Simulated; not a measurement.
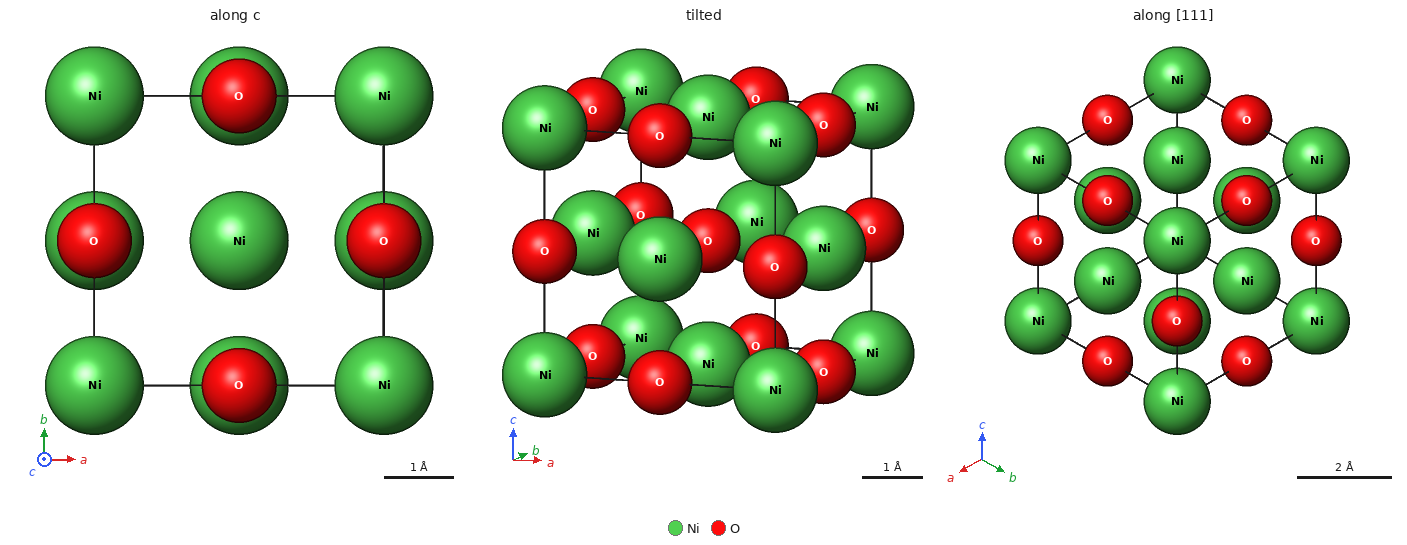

Figure: spheres-only view along the c axis, slightly off an axis and along [111]. Atoms at the boundary of the conventional unit cell (the box) are drawn once for each face, edge or corner they touch.

- Its composition is NiO.
- Space group: Fm-3m (No. 225). Lattice: face-centred cubic.
- The arrangement is known as rock salt (NaCl type).
- Atoms per cell: 8 (4 Ni, 4 O).
- About every Ni there are six O in an octahedral arrangement at about 2.1 Å. The O atoms are each bonded to six Ni in an octahedral arrangement at about 2.1 Å.

It derives from a structure as deposited in the Crystallography Open Database. The cell was then strained or its atoms displaced on purpose. The atoms were relaxed in a fixed cell with the program, DFT, PBE, plane-wave PAW, scalar-relativistic, frozen cores.

The run behind this (2 atoms in its input) took 40 s (wall time) on one thread of Intel Xeon at 2.5 GHz (Skylake/Cascade Lake), with a peak memory of 0.47 GiB. The host was shared with other jobs. The program was a development build.
